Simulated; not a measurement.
**HBr (singlet): one geometry, many settings at distance Br1–H2 = 1.944 Å**

Aim: run HBr (singlet) at one geometry under a spread of methods and options, and see what each costs and gives.

The runs use an electronic-structure code, Gaussian basis; the settings change from run to run.

11 further runs of the same task are left out: 9 that didn't finish, 2 set aside as unsound or not needed.

### 1 The geometry

The geometry derives from a PBE0/def2-TZVP stationary point (not a proven minimum). One bond is set to the value named and the two fragments are kept rigid. No spin-orbit coupling is included. The filled d shell of Br may be among the frozen orbitals whatever the setting's name suggests; the logs give the count.

2 atoms, charge 0, spin multiplicity 1.

Atoms are counted from 1 here; the program's logs count them from 0.

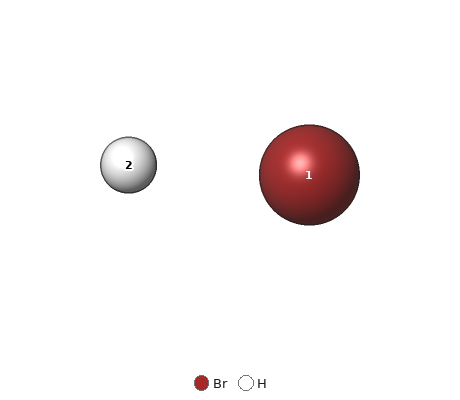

The geometry (bromine red, hydrogen white); atoms are numbered from 1 in the order of the file.

### 2 CCSDT on RHF/6-31G

Input file in.yaml:

```yaml
crystal:
  periodic: [false, false, false]
  atoms:
    - {symbol: Br, position_ang: [0.000000, 0.000000, 0.000000]}
    - {symbol: H, position_ang: [0.000000, 0.000000, 1.944000]}
basis:
  gaussian: {orbitals: 6-31G}
magnetization: {spin_polarized: false}
correlation: {method: ccsdt, electrons: outside_noble_gas}
accuracy: high
scf: {lower_state_search: off}
```

Started as:

```sh
> dft run in.yaml --threads 1 --pin off --events-out ev --progress --plain --max-ram 2393MiB
```

The log of the run:

```text
Functional definition: HF
  name "HF"
  cite "Fock, Z. Phys. 61, 126 (1930) doi:10.1007/BF01340294"
  parent pbe
  exchange = exact_x
  correlation = 0
these checks for a lower state are left out or cut short: stability, starts, cluster_reference, orbital_swaps, neighbouring_geometries, increment
433 factors; integrals over basis functions are off by at most 3.8e-9 eV
mean field evaluation 1: about -70002.2148 eV, gradient 1.1e1 eV
mean field evaluation 2: about -70002.2163 eV, gradient 1.1e1 eV
mean field evaluation 4: about -70003.0281 eV, gradient 1.4e0 eV
mean field evaluation 8: about -70003.0365 eV, gradient 1.6e-5 eV
mean field -70003.03650918 eV, -2572.5641419501 hartree, gradient 2.2e-8 eV, S^2 0.000000; 0 other end points of the search recorded, 0 dependent functions left out
14 core orbitals not correlated: weight in the atoms' cores, before any rotation towards them, 1.000 or more for the frozen orbitals, at most 0.000 for the correlated occupied ones
reference -70003.03650918 eV, -2572.5641419501 hartree; 4, 4 occupied and 13, 13 virtual orbitals, 433 factors
second order -1.53875623 eV of doubles, -0.00000000 eV of singles
cycle   1  -1.81928650 eV  change   -2.8e-1 eV  update   6.5e-2
cycle   2  -2.04074680 eV  change   -2.2e-1 eV  update   3.2e-2
cycle   3  -2.06060932 eV  change   -2.0e-2 eV  update   6.8e-3
cycle   4  -2.06019669 eV  change    4.1e-4 eV  update   1.7e-3
cycle   5  -2.06038856 eV  change   -1.9e-4 eV  update   3.8e-4
cycle   6  -2.06025676 eV  change    1.3e-4 eV  update   1.0e-4
cycle   7  -2.06026953 eV  change   -1.3e-5 eV  update   2.3e-5
cycle   8  -2.06028913 eV  change   -2.0e-5 eV  update   6.6e-6
cycle   9  -2.06028970 eV  change   -5.8e-7 eV  update   2.0e-6
cycle  10  -2.06028846 eV  change    1.2e-6 eV  update   5.4e-7
cycle  11  -2.06028814 eV  change    3.2e-7 eV  update   1.6e-7
cycle  12  -2.06028825 eV  change   -1.1e-7 eV  update   4.7e-8
cycle  13  -2.06028833 eV  change   -7.9e-8 eV  update   1.6e-8
cycle  14  -2.06028785 eV  change    4.8e-7 eV  update   1.3e-7
cycle  15  -2.06028749 eV  change    3.7e-7 eV  update   5.6e-8
cycle  16  -2.06028751 eV  change   -2.7e-8 eV  update   8.2e-9
cycle  17  -2.06028752 eV  change   -4.3e-9 eV  update   2.6e-9
cycle  18  -2.06028752 eV  change  -5.6e-10 eV  update  5.8e-10
Total energy: -70005.09679670 eV, -2572.6398561199 hartree
Checks for a lower state left out: stability, starts, cluster_reference, orbital_swaps, neighbouring_geometries, increment
```

Run time: 0.72 s. Hardware: 1 thread of Arm Neoverse V1, shared host.

From the report: correlation -2.0603 eV; T1 0.013; largest double amplitude 0.24.

### 3 MP2 on UHF/def2-mTZVP

Input file in.yaml:

```yaml
crystal:
  periodic: [false, false, false]
  atoms:
    - {symbol: Br, position_ang: [0.000000, 0.000000, 0.000000]}
    - {symbol: H, position_ang: [0.000000, 0.000000, 1.944000]}
basis:
  gaussian: {orbitals: def2-mTZVP}
magnetization: {spin_polarized: true, initial_magnetization: 0}
correlation: {method: mp2, electrons: all}
output: {forces: true}
```

Launched as before.

The log of the run:

```text
Functional definition: HF
  name "HF"
  cite "Fock, Z. Phys. 61, 126 (1930) doi:10.1007/BF01340294"
  parent pbe
  exchange = exact_x
  correlation = 0
356 factors; integrals over basis functions are off by at most 5.2e-4 eV
mean field evaluation 1: about -70012.0648 eV, gradient 8.0e0 eV
mean field evaluation 2: about -70012.0718 eV, gradient 8.0e0 eV
mean field evaluation 4: about -70012.8548 eV, gradient 1.1e0 eV
mean field evaluation 8: about -70012.8703 eV, gradient 5.0e-5 eV
mean field evaluation 16: about -70012.9417 eV, gradient 7.5e-1 eV
mean field evaluation 32: about -70012.6471 eV, gradient 5.7e0 eV
mean field -70012.96621234 eV, -2572.9290518106 hartree, gradient 2.8e-6 eV, S^2 0.301306; 3 other end points of the search recorded, 0 dependent functions left out
reference -70012.96621234 eV, -2572.9290518106 hartree; 18, 18 occupied and 21, 21 virtual orbitals, 356 factors
second order -7.76663109 eV of doubles, -0.00000000 eV of singles
the calculation of the forces begins
Total energy: -70020.73284343 eV, -2573.2144702387 hartree
Atom 0 at     0.000000     0.000000     0.000000 Å, force    -0.000000    -0.000000     5.488841 eV/Å
Atom 1 at     0.000000     0.000000     1.944000 Å, force     0.000000     0.000000    -5.488841 eV/Å
Dipole moment:    -0.000000     0.000000     0.349342 e Å
```

Wall time 1.1 s (1 thread of Arm Neoverse V1, shared host).

From the report: ⟨S²⟩ of the determinant 0.301 (pure singlet: 0.00).

### 4 CCSD(T) on RHF/cc-pVTZ

Input file in.yaml:

```yaml
crystal:
  periodic: [false, false, false]
  atoms:
    - {symbol: Br, position_ang: [0.000000, 0.000000, 0.000000]}
    - {symbol: H, position_ang: [0.000000, 0.000000, 1.944000]}
basis:
  gaussian: {orbitals: cc-pVTZ, point_charges: [{charge: -1.00, position_ang: [3.633, 0.037, 0.641]}]}
magnetization: {spin_polarized: false}
correlation: {method: ccsd_t, electrons: outside_noble_gas}
scf: {lower_state_search: off}
output: {forces: true}
```

The command is unchanged.

The log of the run:

```text
Functional definition: HF
  name "HF"
  cite "Fock, Z. Phys. 61, 126 (1930) doi:10.1007/BF01340294"
  parent pbe
  exchange = exact_x
  correlation = 0
these checks for a lower state are left out or cut short: starts, cluster_reference, orbital_swaps, neighbouring_geometries, increment
352 factors; integrals over basis functions are off by at most 8.2e-4 eV
mean field evaluation 1: about -70013.4067 eV, gradient 1.2e1 eV
mean field evaluation 2: about -70013.4264 eV, gradient 1.2e1 eV
mean field evaluation 4: about -70014.2457 eV, gradient 1.5e0 eV
mean field evaluation 8: about -70014.2638 eV, gradient 1.0e-1 eV
mean field -70014.26388503 eV, -2572.9767404022 hartree, gradient 2.0e-6 eV, S^2 0.000000; 0 other end points of the search recorded, 0 dependent functions left out; unrestricted orbitals would lower it
14 core orbitals not correlated: weight in the atoms' cores, before any rotation towards them, 1.000 or more for the frozen orbitals, at most 0.000 for the correlated occupied ones
reference -70014.26388503 eV, -2572.9767404022 hartree; 4, 4 occupied and 39, 39 virtual orbitals, 352 factors
second order -4.89163214 eV of doubles, -0.00000000 eV of singles
cycle   1  -5.31661600 eV  change   -4.2e-1 eV  update   5.7e-2
cycle   2  -5.52286423 eV  change   -2.1e-1 eV  update   2.5e-2
cycle   3  -5.54076680 eV  change   -1.8e-2 eV  update   7.9e-3
cycle   4  -5.54127668 eV  change   -5.1e-4 eV  update   2.4e-3
cycle   5  -5.54120038 eV  change    7.6e-5 eV  update   6.5e-4
cycle   6  -5.54126148 eV  change   -6.1e-5 eV  update   2.1e-4
cycle   7  -5.54128907 eV  change   -2.8e-5 eV  update   6.1e-5
cycle   8  -5.54129593 eV  change   -6.9e-6 eV  update   2.0e-5
cycle   9  -5.54128378 eV  change    1.2e-5 eV  update   9.9e-6
cycle  10  -5.54128791 eV  change   -4.1e-6 eV  update   6.2e-6
cycle  11  -5.54128885 eV  change   -9.4e-7 eV  update   2.5e-6
perturbative correction -0.21803421 eV, -0.0080126096 hartree
the calculation of the forces begins
mean field evaluation 16: about -70014.2639 eV, gradient 2.0e-6 eV
Total energy: -70020.02320809 eV, -2573.1883916209 hartree
Atom 0 at     0.000000     0.000000     0.000000 Å, force    -0.092487    -0.000942     3.799861 eV/Å
Atom 1 at     0.000000     0.000000     1.944000 Å, force     0.112905     0.001150    -3.856674 eV/Å
Dipole moment:     0.161725     0.001647     0.217312 e Å
Checks for a lower state left out: starts, cluster_reference, orbital_swaps, neighbouring_geometries, increment
```

Wall time 1.2 s (1 thread of Arm Neoverse V1, shared host).

From the report: correlation -5.7593 eV; T1 0.011; largest double amplitude 0.17.

### 5 CCSDT on RHF/aug-cc-pVDZ

Input file in.yaml:

```yaml
crystal:
  periodic: [false, false, false]
  atoms:
    - {symbol: Br, position_ang: [0.000000, 0.000000, 0.000000]}
    - {symbol: H, position_ang: [0.000000, 0.000000, 1.944000]}
basis:
  gaussian: {orbitals: aug-cc-pVDZ, fitting: {mean_field: def2-universal-jkfit}}
magnetization: {spin_polarized: false}
correlation: {method: ccsdt, electrons: outside_noble_gas}
scf: {omitted_lower_state_checks: [cluster_reference]}
```

The command is unchanged.

The log of the run:

```text
Functional definition: HF
  name "HF"
  cite "Fock, Z. Phys. 61, 126 (1930) doi:10.1007/BF01340294"
  parent pbe
  exchange = exact_x
  correlation = 0
these checks for a lower state are left out or cut short: cluster_reference
284 factors; integrals over basis functions are off by at most 5.8e-1 eV
mean field evaluation 1: about -70011.5293 eV, gradient 1.1e1 eV
mean field evaluation 2: about -70012.1520 eV, gradient 6.3e0 eV
mean field evaluation 4: about -70012.2823 eV, gradient 3.5e-1 eV
mean field evaluation 8: about -70012.2837 eV, gradient 9.1e-7 eV
mean field -70012.28367101 eV, -2572.9039688795 hartree, gradient 9.1e-7 eV, S^2 0.000000; 0 other end points of the search recorded, 0 dependent functions left out; unrestricted orbitals would lower it
14 core orbitals not correlated: weight in the atoms' cores, before any rotation towards them, 1.000 or more for the frozen orbitals, at most 0.000 for the correlated occupied ones
reference -70012.28367101 eV, -2572.9039688795 hartree; 4, 4 occupied and 27, 27 virtual orbitals, 284 factors
second order -3.85175592 eV of doubles, -0.00000000 eV of singles
cycle   1  -4.21261246 eV  change   -3.6e-1 eV  update   6.7e-2
cycle   2  -4.47984016 eV  change   -2.7e-1 eV  update   3.3e-2
cycle   3  -4.55675652 eV  change   -7.7e-2 eV  update   1.6e-2
cycle   4  -4.54368671 eV  change    1.3e-2 eV  update   4.2e-3
cycle   5  -4.54580367 eV  change   -2.1e-3 eV  update   1.8e-3
cycle   6  -4.54697025 eV  change   -1.2e-3 eV  update   5.5e-4
cycle   7  -4.54673710 eV  change    2.3e-4 eV  update   1.8e-4
cycle   8  -4.54672210 eV  change    1.5e-5 eV  update   6.4e-5
cycle   9  -4.54677105 eV  change   -4.9e-5 eV  update   2.1e-5
cycle  10  -4.54676309 eV  change    8.0e-6 eV  update   7.5e-6
cycle  11  -4.54676794 eV  change   -4.9e-6 eV  update   2.7e-6
cycle  12  -4.54676699 eV  change    9.5e-7 eV  update   7.0e-7
cycle  13  -4.54676678 eV  change    2.1e-7 eV  update   2.1e-7
Total energy: -70016.83043779 eV, -2573.0710594767 hartree
Checks for a lower state left out: cluster_reference
```

Wall time 0.87 s (1 thread of Arm Neoverse V1, shared host).

From the report: correlation -4.5468 eV; T1 0.013; largest double amplitude 0.15.

### 6 CCSD(T)/pcseg-2

Input file in.yaml:

```yaml
crystal:
  periodic: [false, false, false]
  atoms:
    - {symbol: Br, position_ang: [0.000000, 0.000000, 0.000000]}
    - {symbol: H, position_ang: [0.000000, 0.000000, 1.944000]}
basis:
  gaussian: {orbitals: pcseg-2}
magnetization: {spin_polarized: false}
hamiltonian: {xc: {name: r2SCAN}}
correlation: {method: ccsd_t, electrons: outside_noble_gas, diis_vectors: 4}
output: {forces: true}
```

Launched as before.

The log of the run:

```text
Functional definition: r2SCAN
  name "r2SCAN"
  cite "Furness, Kaplan, Ning, Perdew & Sun, J. Phys. Chem. Lett. 11, 8208 (2020) doi:10.1021/acs.jpclett.0c02405"
  cite "Furness, Kaplan, Ning, Perdew & Sun, J. Phys. Chem. Lett. 11, 9248 (2020) doi:10.1021/acs.jpclett.0c03077"
  parent r2scan
  parameter k0 = 0.174
  parameter k1 = 0.065
  parameter a1 = 4.9479
  exchange = r2scan_x(k0 = k0, k1 = k1, a1 = a1)
  correlation = r2scan_c
353 factors; integrals over basis functions are off by at most 1.1e-3 eV
mean field evaluation 1: about -70061.5432 eV, gradient 7.9e0 eV
mean field evaluation 2: about -70061.5377 eV, gradient 7.9e0 eV
mean field evaluation 4: about -70061.7343 eV, gradient 2.9e0 eV
mean field evaluation 8: about -70061.7528 eV, gradient 1.7e-2 eV
mean field evaluation 16: about -70061.7528 eV, gradient 1.8e-6 eV
mean field -70061.75284087 eV, -2574.7219273404 hartree, gradient 1.8e-6 eV, S^2 0.000000; 0 other end points of the search recorded, 0 dependent functions left out
14 core orbitals not correlated: weight in the atoms' cores, before any rotation towards them, 1.000 or more for the frozen orbitals, at most 0.000 for the correlated occupied ones
reference -70013.22979481 eV, -2572.9387382875 hartree; 4, 4 occupied and 39, 39 virtual orbitals, 353 factors
second order -4.99839032 eV of doubles, -0.12760694 eV of singles
cycle   1  -5.44053804 eV  change   -3.2e-1 eV  update   5.4e-2
cycle   2  -5.61766240 eV  change   -1.8e-1 eV  update   2.3e-2
cycle   3  -5.64281410 eV  change   -2.5e-2 eV  update   8.9e-3
cycle   4  -5.64297907 eV  change   -1.6e-4 eV  update   2.5e-3
cycle   5  -5.64274006 eV  change    2.4e-4 eV  update   7.0e-4
cycle   6  -5.64256805 eV  change    1.7e-4 eV  update   1.8e-4
cycle   7  -5.64267271 eV  change   -1.0e-4 eV  update   7.6e-5
cycle   8  -5.64268451 eV  change   -1.2e-5 eV  update   2.1e-5
cycle   9  -5.64270529 eV  change   -2.1e-5 eV  update   6.2e-6
cycle  10  -5.64270595 eV  change   -6.6e-7 eV  update   2.2e-6
perturbative correction -0.22136454 eV, -0.0081349968 hartree
the calculation of the forces begins
Total energy: -70019.09386530 eV, -2573.1542389033 hartree
Atom 0 at     0.000000     0.000000     0.000000 Å, force    -0.000000    -0.000000     3.792754 eV/Å
Atom 1 at     0.000000     0.000000     1.944000 Å, force     0.000000     0.000000    -3.792754 eV/Å
Dipole moment:    -0.000000    -0.000000     0.221724 e Å
```

Wall time 3.8 s (1 thread of Arm Neoverse V1, shared host).

From the report: correlation -5.8641 eV; T1 0.008; largest double amplitude 0.16. The orbitals are Kohn-Sham ones, so correlation energy and T1 don't compare with those on Hartree-Fock orbitals.

### 7 BCCD(T) on UHF/aug-cc-pVDZ

Input file in.yaml:

```yaml
crystal:
  periodic: [false, false, false]
  atoms:
    - {symbol: Br, position_ang: [0.000000, 0.000000, 0.000000]}
    - {symbol: H, position_ang: [0.000000, 0.000000, 1.944000]}
basis:
  gaussian: {orbitals: aug-cc-pVDZ}
magnetization: {spin_polarized: true, initial_magnetization: 0}
correlation: {method: bccd_t, electrons: valence}
scf: {lower_state_search: full}
output: {forces: true}
```

Launched as before.

The log of the run:

```text
Functional definition: HF
  name "HF"
  cite "Fock, Z. Phys. 61, 126 (1930) doi:10.1007/BF01340294"
  parent pbe
  exchange = exact_x
  correlation = 0
476 factors; integrals over basis functions are off by at most 1.6e-3 eV
mean field evaluation 1: about -70011.5302 eV, gradient 7.8e0 eV
mean field evaluation 2: about -70011.5301 eV, gradient 7.8e0 eV
mean field evaluation 4: about -70012.2689 eV, gradient 8.7e-1 eV
mean field evaluation 8: about -70012.2840 eV, gradient 9.2e-4 eV
mean field evaluation 16: about -70012.3583 eV, gradient 1.3e-2 eV
mean field evaluation 32: about -70012.2840 eV, gradient 2.1e-5 eV
mean field evaluation 64: about -70010.3630 eV, gradient 2.9e-5 eV
mean field evaluation 96: about -70012.1869 eV, gradient 1.8e0 eV
mean field evaluation 128: about -70010.3622 eV, gradient 2.0e-1 eV
mean field evaluation 160: about -70010.3630 eV, gradient 1.5e-3 eV
mean field evaluation 192: about -70010.3610 eV, gradient 3.2e-1 eV
mean field evaluation 224: about -70010.3224 eV, gradient 1.2e0 eV
mean field evaluation 256: about -70010.3628 eV, gradient 6.2e-3 eV
mean field -70012.35826726 eV, -2572.9067102410 hartree, gradient 1.7e-6 eV, S^2 0.271657; 7 other end points of the search recorded, 0 dependent functions left out
determinant -70012.35826726 eV, -2572.9067102410 hartree, with singles and doubles -70017.06079710 eV, -2573.0795250250 hartree
determinant -70010.36300524 eV, -2572.8333857141 hartree, with singles and doubles -70014.09932835 eV, -2572.9706930559 hartree
9 core orbitals not correlated: weight in the atoms' cores, before any rotation towards them, 1.000 or more for the frozen orbitals, at most 0.000 for the correlated occupied ones
reference -70012.35826726 eV, -2572.9067102410 hartree; 9, 9 occupied and 27, 27 virtual orbitals, 476 factors
second order -3.89284163 eV of doubles, -0.00000000 eV of singles
cycle   1  -4.74583729 eV  change   -1.6e-1 eV  update   4.2e-2
cycle   2  -4.74234502 eV  change    3.5e-3 eV  update   2.0e-2
cycle   3  -4.72060342 eV  change    2.2e-2 eV  update   1.4e-2
cycle   4  -4.71196724 eV  change    8.6e-3 eV  update   8.3e-3
cycle   5  -4.71309732 eV  change   -1.1e-3 eV  update   4.3e-3
cycle   6  -4.71530093 eV  change   -2.2e-3 eV  update   1.3e-3
cycle   7  -4.71600211 eV  change   -7.0e-4 eV  update   3.8e-4
cycle   8  -4.71591336 eV  change    8.9e-5 eV  update   1.1e-4
cycle   9  -4.71592253 eV  change   -9.2e-6 eV  update   3.4e-5
cycle  10  -4.71593313 eV  change   -1.1e-5 eV  update   9.6e-6
cycle  11  -4.71592812 eV  change    5.0e-6 eV  update   2.7e-6
cycle  12  -4.71592686 eV  change    1.3e-6 eV  update   7.2e-7
perturbative correction -0.14734833 eV, -0.0054149512 hartree
the calculation of the forces begins
Total energy: -70017.22154245 eV, -2573.0854323078 hartree
Atom 0 at     0.000000     0.000000     0.000000 Å, force    -0.000000     0.000000     3.758258 eV/Å
Atom 1 at     0.000000     0.000000     1.944000 Å, force    -0.000000    -0.000000    -3.758258 eV/Å
Dipole moment:     0.000000    -0.000000     0.208788 e Å
```

Wall time 9 s (1 thread of Arm Neoverse V1, shared host).

From the report: ⟨S²⟩ of the determinant 0.272 (pure singlet: 0.00); correlation -4.8633 eV; largest double amplitude 0.14.

### 8 All runs side by side

```tsv
level	correlated	functions	energy (eV)	time
CCSDT on RHF/6-31G	outside noble gas	31	-70005.0968	0.72 s
MP2 on UHF/def2-mTZVP	all	39	-70020.7328	1.1 s
CCSD(T) on RHF/cc-pVTZ (beside a point charge)	outside noble gas	57	-70020.0232	1.2 s
CCSDT on RHF/aug-cc-pVDZ	outside noble gas	45	-70016.8304	0.87 s
CCSD(T)/pcseg-2 (on r2SCAN orbitals)	outside noble gas	57	-70019.0939	3.8 s
BCCD(T) on UHF/aug-cc-pVDZ	valence	45	-70017.2215	9 s
```

### 9 Results

```
quantity                            value
    runs                                6
quickest       CCSDT on RHF/6-31G, 0.72 s
 slowest  BCCD(T) on UHF/aug-cc-pVDZ, 9 s
```

In words: Total energies in different bases, with other cores or another treatment of relativity can't be set against each other. BCCD(T) on UHF/aug-cc-pVDZ took 13 times as long as CCSDT on RHF/6-31G; the jobs differ in more than the method.
